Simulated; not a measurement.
# Na_i (void) in AlN (F-43m), charge +1

One charge state (+1) of a interstitial in AlN (F-43m), run in a cell of 54 host atoms with 1 Na put in.

Program: an electronic-structure code. Level of theory: plane-wave PAW DFT, r2SCAN; relaxation and single points of a defect supercell at fixed charge in a uniform background. Results are calculated unless marked as measured.

## Step 1: Starting point

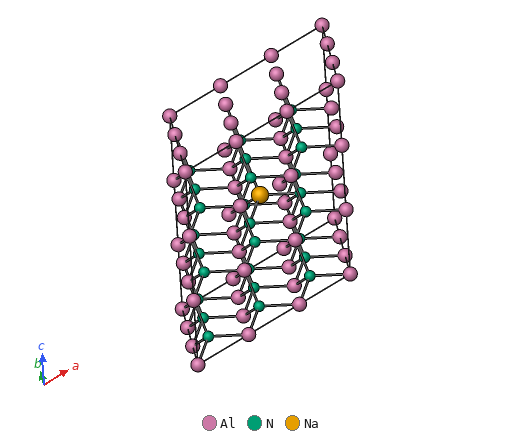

Start, viewed slightly off an axis; aluminium pink, nitrogen teal, sodium orange. Bonds to atoms that aren't drawn are left out. Some periodic images of atoms are drawn too.

The cell holds 55 atoms: 27 Al, 27 N and 1 Na. Cell: a = 9.269 Å, b = 9.269 Å, c = 9.269 Å, α = 60.0°, β = 60.0°, γ = 60.0°. It derives from AlN (space group F-43m). Nearest the centre at fractional (0.167, 0.833, 0.833): Na55 at 0.00 Å, N18 at 1.89 Å, N36 at 1.89 Å, N14 at 1.89 Å, N6 at 1.89 Å, Al35 at 2.18 Å, Al31 at 2.18 Å, Al23 at 2.18 Å. The cell carries charge +1.

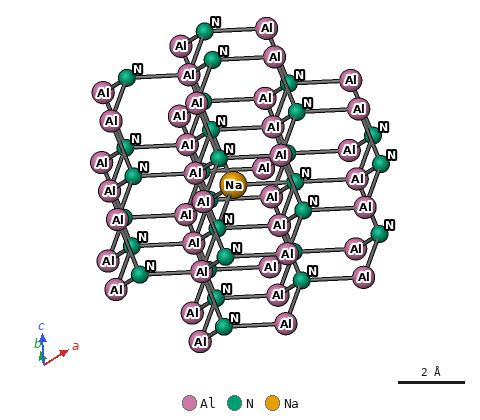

The atoms within 5 Å of the centre.

Structure file:

```xyz
55
Lattice="0.0000 6.5542 6.5542 6.5542 0.0000 6.5542 6.5542 6.5542 0.0000" Properties=species:S:1:pos:R:3 pbc="T T T"
Al    0.0000    0.0000    0.0000
N     1.0924    1.0924    1.0924
Al    2.1847    2.1847    0.0000
N     3.2771    3.2771    1.0924
Al    4.3695    4.3695    0.0000
N     5.4618    5.4618    1.0924
Al    2.1847    0.0000    2.1847
N     3.2771    1.0924    3.2771
Al    4.3695    2.1847    2.1847
N     5.4618    3.2771    3.2771
Al    6.5542    4.3695    2.1847
N     7.6466    5.4618    3.2771
Al    4.3695    0.0000    4.3695
N     5.4618    1.0924    5.4618
Al    6.5542    2.1847    4.3695
N     7.6466    3.2771    5.4618
Al    8.7389    4.3695    4.3695
N     9.8313    5.4618    5.4618
Al    0.0000    2.1847    2.1847
N     1.0924    3.2771    3.2771
Al    2.1847    4.3695    2.1847
N     3.2771    5.4618    3.2771
Al    4.3695    6.5542    2.1847
N     5.4618    7.6466    3.2771
Al    2.1847    2.1847    4.3695
N     3.2771    3.2771    5.4618
Al    4.3695    4.3695    4.3695
N     5.4618    5.4618    5.4618
Al    6.5542    6.5542    4.3695
N     7.6466    7.6466    5.4618
Al    4.3695    2.1847    6.5542
N     5.4618    3.2771    7.6466
Al    6.5542    4.3695    6.5542
N     7.6466    5.4618    7.6466
Al    8.7389    6.5542    6.5542
N     9.8313    7.6466    7.6466
Al    0.0000    4.3695    4.3695
N     1.0924    5.4618    5.4618
Al    2.1847    6.5542    4.3695
N     3.2771    7.6466    5.4618
Al    4.3695    8.7389    4.3695
N     5.4618    9.8313    5.4618
Al    2.1847    4.3695    6.5542
N     3.2771    5.4618    7.6466
Al    4.3695    6.5542    6.5542
N     5.4618    7.6466    7.6466
Al    6.5542    8.7389    6.5542
N     7.6466    9.8313    7.6466
Al    4.3695    4.3695    8.7389
N     5.4618    5.4618    9.8313
Al    6.5542    6.5542    8.7389
N     7.6466    7.6466    9.8313
Al    8.7389    8.7389    8.7389
N     9.8313    9.8313    9.8313
Na   10.9236    6.5542    6.5542
```

Known beforehand: the electronic dielectric constant, 4.64, and the static one, 8.51, computed on the host (DFPT, PBEsol, on the r2SCAN cell), and a cell off the functional's own equilibrium shifts the ionic part.

The cell's shortest repeat is 9.3 Å.

## Step 2: Geometry, r2SCAN

Each atom starts 0.05 Å or so off its site in a random direction: a symmetric start keeps its symmetry, and would miss off-centre moves and Jahn–Teller distortions. Forces are taken at one point at (¼, ¼, ¼). The cell holds 1 electron fewer than the neutral one, with a uniform background that keeps it neutral on the whole.

qp1.relax/input.yaml

```yaml
crystal:
  lattice:
    - [0.0, 6.55418986, 6.55418986]
    - [6.55418986, 0.0, 6.55418986]
    - [6.55418986, 6.55418986, 0.0]
  atoms:
    - { symbol: Al, position: [0.0, 0.0, 0.0] }
    - { symbol: "N", position: [0.08333333, 0.08333333, 0.08333333] }
    - { symbol: Al, position: [0.0, 0.0, 0.33333333] }
    - { symbol: "N", position: [0.08333333, 0.08333333, 0.41666667] }
    - { symbol: Al, position: [0.0, 0.0, 0.66666667] }
    - { symbol: "N", position: [0.08333333, 0.08333333, 0.75] }
    - { symbol: Al, position: [0.0, 0.33333333, 0.0] }
    - { symbol: "N", position: [0.08333333, 0.41666667, 0.08333333] }
    - { symbol: Al, position: [0.0, 0.33333333, 0.33333333] }
    - { symbol: "N", position: [0.08333333, 0.41666667, 0.41666667] }
    - { symbol: Al, position: [0.0, 0.33333333, 0.66666667] }
    - { symbol: "N", position: [0.08333333, 0.41666667, 0.75] }
    - { symbol: Al, position: [0.0, 0.66666667, 0.0] }
    - { symbol: "N", position: [0.08333333, 0.75, 0.08333333] }
    - { symbol: Al, position: [0.0, 0.66666667, 0.33333333] }
    - { symbol: "N", position: [0.08333333, 0.75, 0.41666667] }
    - { symbol: Al, position: [0.0, 0.66666667, 0.66666667] }
    - { symbol: "N", position: [0.08333333, 0.75, 0.75] }
    - { symbol: Al, position: [0.33333333, 0.0, 0.0] }
    - { symbol: "N", position: [0.41666667, 0.08333333, 0.08333333] }
    - { symbol: Al, position: [0.33333333, 0.0, 0.33333333] }
    - { symbol: "N", position: [0.41666667, 0.08333333, 0.41666667] }
    - { symbol: Al, position: [0.33333333, 0.0, 0.66666667] }
    - { symbol: "N", position: [0.41666667, 0.08333333, 0.75] }
    - { symbol: Al, position: [0.33333333, 0.33333333, 0.0] }
    - { symbol: "N", position: [0.41666667, 0.41666667, 0.08333333] }
    - { symbol: Al, position: [0.33333333, 0.33333333, 0.33333333] }
    - { symbol: "N", position: [0.41666667, 0.41666667, 0.41666667] }
    - { symbol: Al, position: [0.33333333, 0.33333333, 0.66666667] }
    - { symbol: "N", position: [0.41666667, 0.41666667, 0.75] }
    - { symbol: Al, position: [0.33333333, 0.66666667, 0.0] }
    - { symbol: "N", position: [0.41666667, 0.75, 0.08333333] }
    - { symbol: Al, position: [0.33333333, 0.66666667, 0.33333333] }
    - { symbol: "N", position: [0.41666667, 0.75, 0.41666667] }
    - { symbol: Al, position: [0.33333333, 0.66666667, 0.66666667] }
    - { symbol: "N", position: [0.41666667, 0.75, 0.75] }
    - { symbol: Al, position: [0.66666667, 0.0, 0.0] }
    - { symbol: "N", position: [0.75, 0.08333333, 0.08333333] }
    - { symbol: Al, position: [0.66666667, 0.0, 0.33333333] }
    - { symbol: "N", position: [0.75, 0.08333333, 0.41666667] }
    - { symbol: Al, position: [0.66666667, 0.0, 0.66666667] }
    - { symbol: "N", position: [0.75, 0.08333333, 0.75] }
    - { symbol: Al, position: [0.66666667, 0.33333333, 0.0] }
    - { symbol: "N", position: [0.75, 0.41666667, 0.08333333] }
    - { symbol: Al, position: [0.66666667, 0.33333333, 0.33333333] }
    - { symbol: "N", position: [0.75, 0.41666667, 0.41666667] }
    - { symbol: Al, position: [0.66666667, 0.33333333, 0.66666667] }
    - { symbol: "N", position: [0.75, 0.41666667, 0.75] }
    - { symbol: Al, position: [0.66666667, 0.66666667, 0.0] }
    - { symbol: "N", position: [0.75, 0.75, 0.08333333] }
    - { symbol: Al, position: [0.66666667, 0.66666667, 0.33333333] }
    - { symbol: "N", position: [0.75, 0.75, 0.41666667] }
    - { symbol: Al, position: [0.66666667, 0.66666667, 0.66666667] }
    - { symbol: "N", position: [0.75, 0.75, 0.75] }
    - { symbol: Na, position: [0.166667, 0.833333, 0.833333] }
  host:
    repeats: [3, 3, 3]
    atoms:
      - { symbol: Al, position: [0.0, 0.0, 0.0] }
      - { symbol: "N", position: [0.25, 0.25, 0.25] }
total_charge: 1
basis:
  ecutwfc: 500
  xc_grid: 2
hamiltonian:
  xc: r2scan
  pseudopotentials: { kind: paw, paw: { folder: soft_1 } }
kpoints:
  mp_grid: { grid: [1, 1, 1], shift: [0.25, 0.25, 0.25] }
scf:
  occupations: { method: fixed }
  max_iter: 100
output:
  forces: true
  charged_corrections:
    epsilon: 4.64
    static_epsilon: 8.51
    defect_position: [0.166667, 0.833333, 0.833333]
relax:
  f_tol: 0.02
  max_steps: 80
  random_displacement: { amplitude: 0.05, seed: 2096 }
checkpoint:
  write: "../qp1.relax.run"
  compress: false
  write_wavefunctions: true
  write_every: 100000
```

Command:

```
> dft run input.yaml --threads 4 --pin off --max-ram 7536MiB --backend cpu --events-out ev --progress --plain --runs-dir out
```

Numbers of over 12 decimals in the logs are rounded to 6 here.

The program printed:

```text
[... repeated set-up lines and file paths are left out, and long positions are rounded to six places ...]
Engine: dft, x86_64-unknown-linux-gnu
Pseudopotentials: kind: paw
Pseudopotential: Al, paw, valence charge 3, recommended cutoff 500 eV (meta_gga), soft_1/Al.paw
Pseudopotential: N, paw, valence charge 5, recommended cutoff 500 eV (meta_gga), soft_1/N.paw
Pseudopotential: Na, paw, valence charge 9, recommended cutoff 500 eV (meta_gga), soft_1/Na.paw
Functional definition: r2SCAN
  parameter k0 = 0.174
  parameter k1 = 0.065
  parameter a1 = 4.9479
  exchange = r2scan_x(k0 = k0, k1 = k1, a1 = a1)
  correlation = r2scan_c
Crystal: 55 atoms, lattice volume = 563.102 Å³
Basis set: ecut = 500 eV, 14331 PW (Γ), exchange–correlation on 144×144×144 points (8 copies of the dense FFT grid, shifted against one another)
Bands: 167, of which v1, the nominal top of the filled ones, is band 112 counted from 1 (111 counted from 0)
Symmetry: 1 space group operations
k-points: 1
Non-local potential: Al, projectors of the file, l = 0: 2, l = 1: 2, l = 2: 1
Non-local potential: N, projectors of the file, l = 0: 2, l = 1: 2, l = 2: 1
Non-local potential: Na, projectors of the file, l = 0: 3, l = 1: 2, l = 2: 1
PAW form: soft (Blöchl's): semilocal exchange-correlation on the pseudo side does not see the compensation charge
PAW frozen core: Al, regenerated for the run's functional (the file was generated under x = pbe(κ = 0.804, μ = 0.219515), c = pbe(β = 0.066725))
PAW frozen core: N, regenerated for the run's functional (the file was generated under x = pbe(κ = 0.804, μ = 0.219515), c = pbe(β = 0.066725))
PAW frozen core: Na, regenerated for the run's functional (the file was generated under x = pbe(κ = 0.804, μ = 0.219515), c = pbe(β = 0.066725))
PAW one-centre angular grid: Al, 302 points (default); XC on 160 Gauss nodes
PAW one-centre angular grid: N, 302 points (default); XC on 160 Gauss nodes
PAW one-centre angular grid: Na, 302 points (default); XC on 317 of its mesh's 2451 points in the sphere
Initial density: superposition of atomic densities (chi_scale 0.1, normalization cell, long waves kept (reshape's long-wave potential 0.26 eV rms))
Initial wavefunctions: pseudopotential atomic-orbital guess
Functional: x = r2scan, c = r2scan; τ floored in thin density (d = 2e-4 eV/Å³)
SCF iter   1: F=—  HF=-26586.837599 eV  |F-HF|=—  |Δ(HF+E_count)|=         —  Δρ=1.42e-1  dr2=1.42e2  dr2_τ=1.54e1  ethr=3.10e-3  ⟨swp⟩=5.0  Hψ=546  notcnv=0  defer=52
preconditioner: auto → Resta (q_TF=auto, 2.340 Å⁻¹)  ε∞=3.3  [insulator: Δε(μ)=4.778 eV  Ē_g=15.305 eV  n_scr=112 (ndim 8)  ℏωp=23.0 eV  f_vac=0.000  ε∞_Penn≈3.3]
SCF iter   2: F=—  HF=-26551.033791 eV  |F-HF|=—  |Δ(HF+E_count)|=    3.58e1  Δρ=4.94e-2  dr2=1.16e1  dr2_τ=2.93e0  ethr=3.10e-3  ⟨swp⟩=3.0  Hψ=337  notcnv=0  defer=51
SCF iter   3: F=—  HF=-26552.907495 eV  |F-HF|=—  |Δ(HF+E_count)|=    1.87e0  Δρ=2.42e-2  dr2=2.35e0  dr2_τ=1.30e-1  ethr=3.10e-3  ⟨swp⟩=3.0  Hψ=235  notcnv=0  defer=51
SCF iter   4: F=—  HF=-26553.158258 eV  |F-HF|=—  |Δ(HF+E_count)|=   2.51e-1  Δρ=3.29e-3  dr2=4.13e-2  dr2_τ=7.47e-3  ethr=1.05e-3  ⟨swp⟩=3.0  Hψ=286  notcnv=0  defer=52
SCF iter   5: F=—  HF=-26553.164729 eV  |F-HF|=—  |Δ(HF+E_count)|=   6.47e-3  Δρ=1.14e-3  dr2=6.50e-3  dr2_τ=1.16e-3  ethr=1.84e-5  ⟨swp⟩=3.0  Hψ=231  notcnv=0  defer=53
SCF iter   6: F=—  HF=-26553.164131 eV  |F-HF|=—  |Δ(HF+E_count)|=   5.98e-4  Δρ=3.26e-4  dr2=5.03e-4  dr2_τ=5.60e-5  ethr=2.90e-6  ⟨swp⟩=2.0  Hψ=276  notcnv=0  defer=53
SCF iter   7: F=—  HF=-26553.164261 eV  |F-HF|=—  |Δ(HF+E_count)|=   1.30e-4  Δρ=7.70e-5  dr2=2.69e-5  dr2_τ=3.11e-6  ethr=2.25e-7  ⟨swp⟩=2.0  Hψ=229  notcnv=0  defer=53
SCF iter   8: F=-26553.164265 eV  HF=-26553.164266 eV  |F-HF|=1.73e-6  |Δ(HF+E_count)|=   5.65e-6  Δρ=2.67e-5  dr2=3.55e-6  dr2_τ=5.73e-7  ethr=4.46e-9  ⟨swp⟩=4.0  Hψ=474  notcnv=0
SCF 1 converged in 8 iterations: F = -26553.164265 eV  dr2 = 3.55e-6
  greatest PAW one-centre occupation: 1.004 electrons in one spin orbital (limit 2), on the Na atom at site 54 (counted from 0), in its partial waves of l = 1
relax step   1: F+E_penalty+E_count = -26553.16426454 eV  Δ(F+E_penalty+E_count) = +0.000e0 eV  max|allowed force component| = 6.143e0 eV/Å  Δτ_max = 0.0000 Å  (8 SCF iters, dr2 threshold 1.00e-5 eV, accepted)
[... the SCF cycles and remarks between the steps are left out from here to the last step ...]
relax step   2: F+E_penalty+E_count = -26556.14627267 eV  Δ(F+E_penalty+E_count) = -2.982e0 eV  max|allowed force component| = 3.014e0 eV/Å  Δτ_max = 0.0845 Å  (6 SCF iters, dr2 threshold 1.00e-4 eV, accepted)
relax step   3: F+E_penalty+E_count = -26557.37082902 eV  Δ(F+E_penalty+E_count) = -1.225e0 eV  max|allowed force component| = 3.345e-1 eV/Å  Δτ_max = 0.0939 Å  (6 SCF iters, dr2 threshold 1.00e-4 eV, accepted)
relax step   4: F+E_penalty+E_count = -26557.38554214 eV  Δ(F+E_penalty+E_count) = -1.471e-2 eV  max|allowed force component| = 3.721e-2 eV/Å  Δτ_max = 0.0126 Å  (5 SCF iters, dr2 threshold 6.99e-6 eV, accepted)
relax step   5: F+E_penalty+E_count = -26557.38495922 eV  Δ(F+E_penalty+E_count) = +5.829e-4 eV  max|allowed force component| = 3.014e-2 eV/Å  Δτ_max = 0.0047 Å  (5 SCF iters, rejected (line search))
SCF iter   1: F=—  HF=-26557.386244 eV  |F-HF|=—  |Δ(HF+E_count)|=         —  Δρ=2.41e-4  dr2=3.51e-4  dr2_τ=9.06e-4  ethr=1.64e-6  ⟨swp⟩=4.0  Hψ=327  notcnv=0  defer=53
SCF iter   2: F=—  HF=-26557.386175 eV  |F-HF|=—  |Δ(HF+E_count)|=   6.84e-5  Δρ=1.31e-4  dr2=1.03e-4  dr2_τ=1.59e-6  ethr=1.57e-7  ⟨swp⟩=2.0  Hψ=176  notcnv=0  defer=51
SCF iter   3: F=—  HF=-26557.386138 eV  |F-HF|=—  |Δ(HF+E_count)|=   3.75e-5  Δρ=2.26e-5  dr2=1.94e-6  dr2_τ=3.14e-7  ethr=4.58e-8  ⟨swp⟩=2.0  Hψ=227  notcnv=0  defer=51
SCF iter   4: F=—  HF=-26557.385916 eV  |F-HF|=—  |Δ(HF+E_count)|=   2.22e-4  Δρ=1.04e-5  dr2=4.72e-7  dr2_τ=7.28e-8  ethr=8.66e-10  ⟨swp⟩=2.0  Hψ=216  notcnv=0  defer=51
SCF iter   5: F=-26557.385916 eV  HF=-26557.385916 eV  |F-HF|=4.71e-9  |Δ(HF+E_count)|=   6.76e-8  Δρ=3.62e-6  dr2=5.90e-8  dr2_τ=3.01e-9  ethr=4.46e-11  ⟨swp⟩=2.0  Hψ=483  notcnv=0
SCF 6 converged in 5 iterations: F = -26557.385916 eV  dr2 = 5.90e-8
relax step   6: F+E_penalty+E_count = -26557.38591568 eV  Δ(F+E_penalty+E_count) = -3.735e-4 eV  max|allowed force component| = 9.222e-3 eV/Å  Δτ_max = 0.0015 Å  (5 SCF iters, accepted)
NSCF: frozen V_eff on 1 k-points
the band table was solved once a step of the walk had ended and its energy, with any forces and stress, was formed, with the checks that follow a solve (965 applications of the Hamiltonian). They found nothing against the state; [...]
iter 1 solved again at ethr=2.63e-11 eV; its pass at ethr=3.10e-3 eV (dr2=5.89e-8 eV) is discarded
SCF iter   1: F=—  HF=-26557.385916 eV  |F-HF|=—  |Δ(HF+E_count)|=         —  Δρ=3.62e-6  dr2=5.90e-8  dr2_τ=3.01e-9  ethr=2.63e-11  ⟨swp⟩=1.0  Hψ=467  notcnv=0
SCF iter   2: F=-26557.385916 eV  HF=-26557.385916 eV  |F-HF|=2.83e-9  |Δ(HF+E_count)|=  1.60e-10  Δρ=2.05e-6  dr2=1.88e-8  dr2_τ=6.82e-10  ethr=2.63e-11  ⟨swp⟩=3.0  Hψ=366  notcnv=0
SCF 7 converged in 2 iterations: F = -26557.385916 eV  dr2 = 1.88e-8
NSCF: frozen V_eff on 1 k-points
the band table was solved once a step of the walk had ended and its energy, with any forces and stress, was formed, with the checks that follow a solve (650 applications of the Hamiltonian). They found nothing against the state; [...]
SCF converged after 2 iterations
Free energy (F): -26557.385916 eV
Harris-Foulkes:  -26557.385916 eV  (|F-HF|=2.83e-9)
Internal energy: -26557.385916 eV  (E = F + TS)
E sigma→0 (E₀):  -26557.385916 eV
Fermi energy:    6.895065 eV
--- Per-component energies (eV) ---
  E_band       = 178.886871
  E_kinetic    = 4386.822292
  E_local      = -7371.305857  (includes V_loc(G=0)·N_el)
  E_nonlocal   = 1460.501886
  E_hartree    = 2768.206252
  E_xc         = -2631.752021
  E_vxc        = -3229.116012  (∫ρ·V_xc dr)
  E_paw        = -16634.107589  (= ΣΔE_a)
  E_vpaw       = -777.336550  (= ΣTr[D̂ρ^β])
  E_aug_tail   = -0.000245  (compensation charges beyond the density's cutoff)
  E_vtau       = 172.908824  (kinetic-family band-sum trace: ∫τ·v_τ [+ j·A + Jᵃ·Aᵃ] dr)
  E_ewald      = -8533.303199
  E_core_change = -2.447436  (= ΣΔE_core)
  E_smearing   = -0.000000  (= −TS)
  E_closure    = 0.000000  (closes the sum)
  E_deformation_potential = 17.604713  (in the stress; not in F)
  Σ components = -26557.385916   (vs F -26557.385916, Δ=0.00e0)
--- Forces (eV/Å), atoms counted from 1 ---
  atom   1  Al    -0.00324251     0.00351995    -0.00231931
  atom   2  N      0.00051924    -0.00110353     0.00084180
  [... 2 atoms left out ...]
  atom   5  Al    -0.00163999     0.00271719     0.00169899
  atom   6  N     -0.00266003     0.00054002     0.00458043
  [... 6 atoms left out ...]
  atom  13  Al     0.00216893     0.00271215     0.00062530
  atom  14  N      0.00003464    -0.00004957    -0.00101588
  [... 3 atoms left out ...]
  atom  18  N     -0.00486389    -0.00328523     0.00095684
  [... 4 atoms left out ...]
  atom  23  Al    -0.00073845    -0.00134446    -0.00345975
  [... 7 atoms left out ...]
  atom  31  Al    -0.00336258    -0.00152031     0.00202230
  [... 3 atoms left out ...]
  atom  35  Al     0.00258891    -0.00227060     0.00110260
  atom  36  N     -0.00107604     0.00276075    -0.00015077
  [... 18 atoms left out ...]
  atom  55  Na     0.00552336    -0.00924571    -0.00340951
  max |Σ_I F_I| component: 5.99e-3 eV/Å
--- Charged-cell corrections in eV (Makov–Payne, q = +1.000 e, ε = 8.510) ---
  F (periodic)     = -26557.385916  (uncorrected; the corrections below are reported, never added to it)
  E_corr1          = +0.295917  (monopole, q²α_M/2εL)
  F Makov-Payne    = -26557.089999  (F + E_corr1; no measured alignment; for a localised charge, not one spread in a band: unchecked)
  no potential alignment in this run, which stands beside a crystal: run the host's input off dft write-host-input, and read the two finished runs by dft place-levels (neither reads a slab, a wire or a sheet, whose cell leaves a vacuum)
--- Band table (eV) ---
  k-point 0: bands = ["-45.3809", "-16.0749", "-16.0737", "-16.0734", [... 159 left out ...] "18.6988", "18.8800", "18.8803", "19.0029"]
--- Relaxed structure (6 steps of the walk, 5 accepted, 0 SCFs on fresh bases) ---
  F+E_penalty+E_count = -26557.38591568 eV   max|allowed force component| = 9.222e-3 eV/Å
  atoms:
    - { symbol: Al, position: [-0.010820, 0.010664, 0.011031] }
    - { symbol: N, position: [0.084357, 0.084627, 0.085067] }
    [... 2 atoms left out ...]
    - { symbol: Al, position: [-0.010944, 0.010228, 0.655407] }
    - { symbol: N, position: [0.080744, 0.092166, 0.747101] }
    [... 6 atoms left out ...]
    - { symbol: Al, position: [-0.010927, 0.654939, 0.010658] }
    - { symbol: N, position: [0.080790, 0.746636, 0.092632] }
    [... 3 atoms left out ...]
    - { symbol: N, position: [0.080494, 0.746327, 0.746820] }
    [... 4 atoms left out ...]
    - { symbol: Al, position: [0.344824, 0.010635, 0.655469] }
    [... 7 atoms left out ...]
    - { symbol: Al, position: [0.344790, 0.655045, 0.011113] }
    [... 3 atoms left out ...]
    - { symbol: Al, position: [0.344471, 0.654887, 0.655335] }
    - { symbol: N, position: [0.426452, 0.746617, 0.747012] }
    [... 18 atoms left out ...]
    - { symbol: Na, position: [0.167258, 0.832859, 0.833369] }
```

Wall time 57 s (4 threads of Intel Xeon Platinum 8259CL at 2.50GHz (Skylake/Cascade Lake), shared host); peak memory 1.3 GiB.

(Part 1 of 2 ends here.)

[Logs are printed without paths, hosts, clocks, repeated set-up lines and the standing remarks that a program may print on its own settings, such as how far it seeks lower states.]

[Hosts, paths, dates, database ids (printed as entryN), source tags and the programs' standing remarks are cut or masked in the printed files.]

[A defect's name tells the site on which it was built; relaxed atoms can leave that site.]

[For some hosts the program warned that the k-mesh of the response run may be too coarse for force constants and the static dielectric constant; such warnings are not shown here.]
